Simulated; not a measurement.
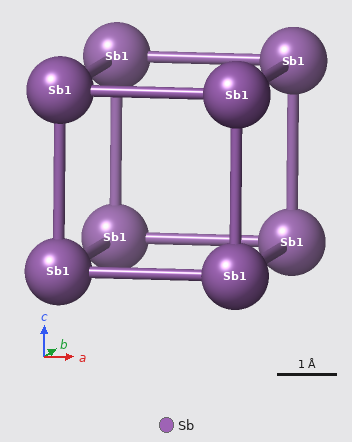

The input geometry (ball-and-stick view of the cell of the calculation, seen slightly off an axis; atoms are numbered from 1 in the order of the input). Near neighbours in the crystal (not all of them lie inside the picture): Sb has 6 Sb at 3.16 Å.

Field-gradient calculation, with input and output: Sb

System: Sb (1 atom in the cell).
Method: DFT, PBE, PAW with the program's default frozen-core files, scalar-relativistic, no spin polarisation.

The structure derives from an entry of the Crystallography Open Database. It belongs to a series of runs on one base structure; here: equal xy, yz and zx shear strains of +3 %, PAW files. Figures and captions count atoms from 1; the log counts them from 0 in places.

### Input
```yaml
crystal:
  lattice:
    - [3.16, 0.0474, 0.0474]
    - [0.0474, 3.16, 0.0474]
    - [0.0474, 0.0474, 3.16]
  atoms:
    - { symbol: Sb, position: [0.0, 0.0, 0.0] }
kpoints:
  mp_grid: { grid: [13, 13, 13] }
scf:
  occupations: { method: fermi_dirac, width: 0.05 }
hamiltonian:
  xc: pbe
  pseudopotentials: { kind: paw }
output:
  forces: true
  stress: true
  eigenvalues: true
  efg: { contact_densities: true }
  write_density: true
  write_potential: true
  elf: true
  volumetric_format: npy
```

Run on 1 thread of Arm Neoverse N1, 54 GiB of memory available, shared host.

Launched with:
```bash
dft run input.yaml --threads 1 --pin off --max-ram 3072MiB --backend cpu --events-out ev --progress --plain --runs-dir out
```

### Log
```
Sb: output.efg is read without spin–orbit coupling, which moves field gradients at and beside such atoms by some per cent and up to a factor of two; PAW files take it under magnetization.noncollinear and magnetization.spin_orbit
Engine: dft, aarch64-unknown-linux-gnu
Pseudopotentials: kind: paw
Pseudopotential: Sb, paw, valence charge 15, recommended cutoff 420 eV (normal), Sb.paw
Functional definition: PBE
  parameter kappa = 0.804
  parameter beta = 0.06672455060314922
  exchange = pbe_x(kappa = kappa, mu = beta*pi^2/3)
  correlation = pbe_c(beta = beta)
Crystal: 1 atoms, lattice volume = 31.533 Å³
Basis set: ecut = 420 eV, 631 PW (Γ), exchange–correlation on 48×48×48 points (8 copies of the dense FFT grid, shifted against one another)
Bands: 12, of which v1, the nominal top of the filled ones, is band 8 counted from 1 (7 counted from 0)
Symmetry: 12 space group operations
Space group: R-3m (ITA 166), of the structure as read, at distance tolerance 3.2e-5 Å
k-points: 231 of 2197
Non-local potential: Sb, projectors of the file, l = 0: 2, l = 1: 2, l = 2: 2, l = 3: 2
PAW form: soft (Blöchl's): semilocal exchange-correlation on the pseudo side does not see the compensation charge
PAW one-centre angular grid: Sb, 590 points (default); XC on 64 Gauss nodes
Initial density: superposition of atomic densities (neutral atoms: chi_scale 0, normalization atom), corrected by the library's trained network
Initial wavefunctions: pseudopotential atomic-orbital guess
Functional: x = pbe(κ = 0.804, μ = 0.2195149727645171), c = pbe(β = 0.06672455060314922)
SCF iter   1: F=—  HF=-6484.438732 eV  |F-HF|=—  |Δ(HF+E_count)|=         —  Δρ=5.02e-4  dr2=3.51e-5  ethr=1.77e-3  ⟨swp⟩=5.8  Hψ=16485  notcnv=0
preconditioner: auto → none  [metal: Δε(μ)=0.033 eV  Ē_g=11.864 eV  σ=0.050 eV  W_gap=0.16  n_scr=6 (ndim 8)  ℏωp=14.8 eV  f_vac=0.003  D(μ)=0.41/eV (n_scr^D=0)  sad-step TF]
SCF iter   2: F=—  HF=-6484.437877 eV  |F-HF|=—  |Δ(HF+E_count)|=   8.55e-4  Δρ=2.60e-4  dr2=1.60e-5  ethr=2.34e-7  ⟨swp⟩=3.0  Hψ=6879  notcnv=0  defer=1
SCF iter   3: F=—  HF=-6484.437907 eV  |F-HF|=—  |Δ(HF+E_count)|=   2.95e-5  Δρ=1.34e-4  dr2=3.55e-6  ethr=1.07e-7  ⟨swp⟩=2.0  Hψ=4456  notcnv=0  defer=1
SCF iter   4: F=—  HF=-6484.437908 eV  |F-HF|=—  |Δ(HF+E_count)|=   1.27e-6  Δρ=5.45e-5  dr2=6.65e-7  ethr=2.37e-8  ⟨swp⟩=2.8  Hψ=4269  notcnv=0  defer=1
iter 5 did not close the SCF: its close was put off for the readings that it lacked (scf_convergence_deferred on its scf_iter line)
SCF iter   5: F=-6484.437907 eV  HF=-6484.437907 eV  |F-HF|=1.90e-9  |Δ(HF+E_count)|=   4.09e-7  Δρ=2.13e-6  dr2=7.83e-10  ethr=4.43e-9  ⟨swp⟩=2.0  Hψ=4445  notcnv=0  defer=1
SCF iter   6: F=-6484.437907 eV  HF=-6484.437907 eV  |F-HF|=8.37e-11  |Δ(HF+E_count)|=   2.34e-9  Δρ=6.32e-7  dr2=8.14e-11  ethr=5.22e-12  ⟨swp⟩=6.5  Hψ=15698  notcnv=0
SCF 1 converged in 6 iterations: F = -6484.437907 eV  dr2 = 8.14e-11
  greatest PAW one-centre occupation: 0.996 electrons in one spin orbital (limit 2), on the Sb atom at site 0 (counted from 0), in its partial waves of l = 2
```

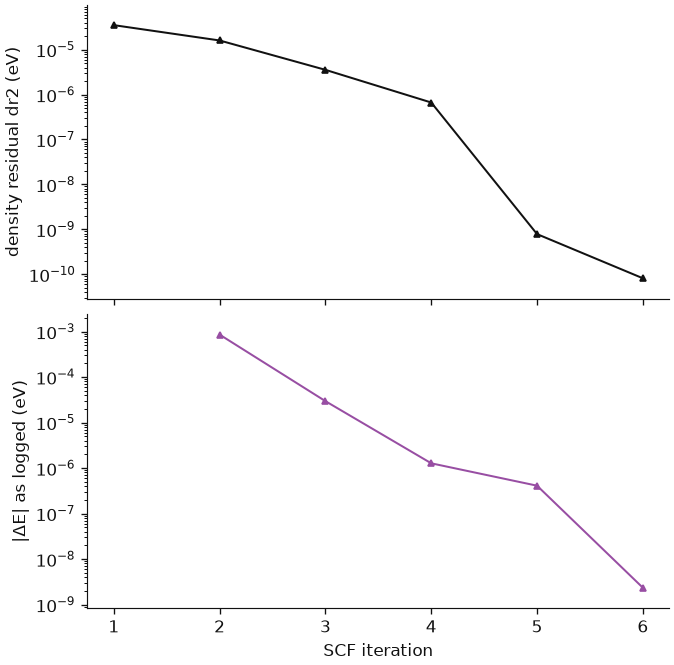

Convergence of the self-consistent field: density residual dr2 and size of the energy change against the SCF iteration. The residual falls at every step.

```
SCF converged after 6 iterations
Free energy (F): -6484.437907 eV
Harris-Foulkes:  -6484.437907 eV  (|F-HF|=8.37e-11)
Internal energy: -6484.434545 eV  (E = F + TS)
E sigma→0 (E₀):  -6484.436226 eV
Entropy (-TS):   -0.003362 eV (-3.362 meV/atom)
Fermi energy:    9.182844 eV
--- Per-component energies (eV) ---
  E_band       = -178.121049
  E_kinetic    = 205.746919
  E_local      = -1611.677040  (includes V_loc(G=0)·N_el)
  E_nonlocal   = 361.824824
  E_hartree    = 727.699659
  E_xc         = -137.942758
  E_vxc        = -95.569264  (∫ρ·V_xc dr)
  E_paw        = -4575.009640  (= ΣΔE_a)
  E_vpaw       = -493.846242  (= ΣTr[D̂ρ^β])
  E_aug_tail   = -0.000002  (compensation charges beyond the density's cutoff)
  E_ewald      = -1455.076507
  E_smearing   = -0.003362  (= −TS)
  E_closure    = -0.000000  (closes the sum)
  Σ components = -6484.437907   (vs F -6484.437907, Δ=0.00e0)
--- Forces (eV/Å), atoms counted from 1 ---
  atom   1  Sb     0.00000000     0.00000000    -0.00000000
  max |Σ_I F_I| component: 4.93e-32 eV/Å
--- Stress (GPa, compression-positive) ---
       -2.491677      -0.507989      -0.507989
       -0.507989      -2.491677      -0.507989
       -0.507989      -0.507989      -2.491677
  P = ⅓ Tr σ = -2.4917 GPa (-24.917 kbar)
--- PAW observables at the nuclei: V_zz in 10²¹ V/m², potentials from the cell's mean, atoms counted from 1 ---
  atom   1  Sb V_zz =    +2.248606   η = 0.0000   by run symmetry: allowed
            electrostatic potential = -8408.941667 V   contact ρ = 1350127.158640 e/Å³
--- Band table (eV; the first three rows and the last of 231) ---
  k-point 0: bands = ["-19.9835", "-19.9835", "-19.8435", "-19.8397", "-19.8397", "-2.8290", "12.2117", "12.2117", "12.4142", "16.2013", "16.2013", "17.0726"]
  k-point 1: bands = ["-19.9832", "-19.9761", "-19.8451", "-19.8418", "-19.8400", "-2.7481", "11.2779", "12.2889", "12.4300", "16.2721", "16.7104", "17.7806"]
  k-point 2: bands = ["-19.9824", "-19.9556", "-19.8504", "-19.8475", "-19.8400", "-2.5083", "9.5119", "12.5135", "12.6500", "16.4835", "17.0432", "19.8716"]
  k-point 230: bands = ["-19.9203", "-19.9131", "-19.9130", "-19.7806", "-19.7806", "4.0272", "7.3557", "7.8103", "7.9012", "13.9078", "14.1777", "14.4257"]
```

### File rho_z.tsv
```
# z_ang	rho[e/angstrom^3]
# format = dft-planar-average/11
# lattice	3.160000000	0.047400000	0.047400000
# lattice	0.047400000	3.160000000	0.047400000
# lattice	0.047400000	0.047400000	3.160000000
# sites	1
# site	51	0.000000000	0.000000000	0.000000000
0.000000	1.502111e0
0.131696	1.381901e0
0.263393	1.087662e0
0.395089	7.589630e-1
0.526785	5.003577e-1
0.658481	3.356799e-1
0.790178	2.389610e-1
0.921874	1.794604e-1
1.053570	1.397341e-1
1.185267	1.126934e-1
1.316963	9.521828e-2
1.448659	8.541782e-2
1.580355	8.225496e-2
1.712052	8.541782e-2
1.843748	9.521828e-2
1.975444	1.126934e-1
2.107141	1.397341e-1
2.238837	1.794604e-1
2.370533	2.389610e-1
2.502229	3.356799e-1
2.633926	5.003577e-1
2.765622	7.589630e-1
2.897318	1.087662e0
3.029015	1.381901e0
```

### File v_z.tsv
```
# z_ang	v_es[eV]	v_tot[eV]
# format = dft-planar-average/11
# xc	pbe
# density_cutoff_ev	1680
# datasets	Sb=:simpson_from_first_knot:soft
# lattice	3.160000000	0.047400000	0.047400000
# lattice	0.047400000	3.160000000	0.047400000
# lattice	0.047400000	0.047400000	3.160000000
# sites	1
# site	51	0.000000000	0.000000000	0.000000000
0.000000	1.232799e-2	-1.259183e1
0.131696	1.617422e-1	-1.232325e1
0.263393	6.217352e-1	-1.151192e1
0.395089	1.419724e0	-1.015144e1
0.526785	2.582650e0	-8.267566e0
0.658481	4.107402e0	-5.949912e0
0.790178	5.908685e0	-3.376988e0
0.921874	7.766137e0	-8.134707e-1
1.053570	9.370545e0	1.417676e0
1.185267	1.051279e1	3.065819e0
1.316963	1.122517e1	4.117351e0
1.448659	1.162430e1	4.662194e0
1.580355	1.175381e1	4.814114e0
1.712052	1.162430e1	4.662194e0
1.843748	1.122517e1	4.117351e0
1.975444	1.051279e1	3.065819e0
2.107141	9.370545e0	1.417676e0
2.238837	7.766137e0	-8.134707e-1
2.370533	5.908685e0	-3.376988e0
2.502229	4.107402e0	-5.949912e0
2.633926	2.582650e0	-8.267566e0
2.765622	1.419724e0	-1.015144e1
2.897318	6.217352e-1	-1.151192e1
3.029015	1.617422e-1	-1.232325e1
```

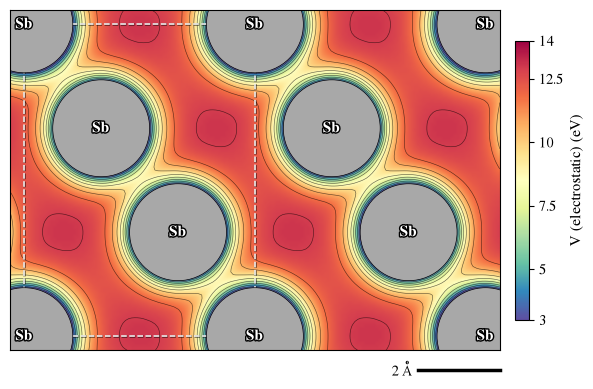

Electrostatic potential energy of an electron on the (110) plane of the conventional cell. Grey discs, where drawn, cover atomic cores. Atoms in the plane: Sb. Outside the cores the potential energy rises away from the atoms and is highest about 2.7 Å from the nearest atoms; outside the discs it spans about 10 eV, and its zero is arbitrary. In a PAW calculation such maps are meaningful between the atoms, not at the nuclei.

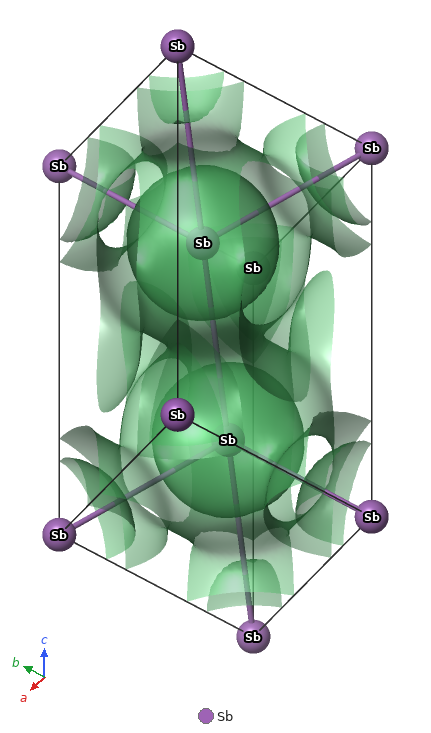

Isosurface of the ELF at 0.4 (green), seen at an oblique angle. Only the valence region is drawn (cores and ρ < 0.01 e/Å³ removed). Sticks mark near contacts. The outline is the cell set on symmetry axes. The ELF exceeds this value in one network that runs through the whole crystal, counted in one cell of 3 atoms.  Values along the shortest contacts: Sb–Sb (3.16 Å): the ELF is about 0.55 at the midpoint (nearly free electrons, as in a simple metal).

### Summary

```csv
quantity,value
outcome,converged
space group (tolerance 0.01 Å),R-3m (166)
electrons treated,15
free energy,−6484.4379 eV
Fermi energy,9.183 eV
pressure,−2.49 GPa
field gradient V_zz (10²¹ V/m²),Sb 2.25
largest force (length of the vector),under 0.001 eV/Å
wall time,13 s
peak memory,0.39 GiB
```

Warnings of the run: the field gradients leave out spin–orbit coupling.
